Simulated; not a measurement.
# Relaxation around a P vacancy in NaP

A P vacancy in NaP, a crystal with space group P2₁2₁2₁: charge state +1, in a supercell of 63 atoms. The atoms were relaxed with PBEsol.

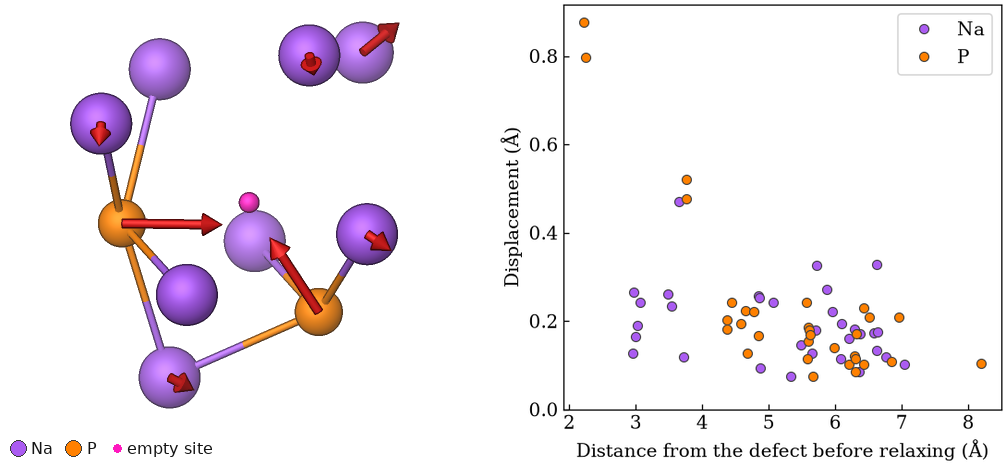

Left: the surroundings of the defect before relaxing, with arrows 2 times as long as the displacements. Right: how far each atom moves.

The nearest neighbours of the empty site are two P. Their distance from it shrinks from 2.23 to 1.41 Å on average. The largest displacement is 0.88 Å; beyond 5.6 Å, half the shortest distance between a defect and its periodic image, no atom moves by more than 0.33 Å.

The run (relaxation of atoms, PBEsol, Na32P31, 63 atoms, charge +1, k-mesh 1×1×1, cutoff 420 eV) took 74 s on 4 threads of Arm Neoverse V2, shared host.
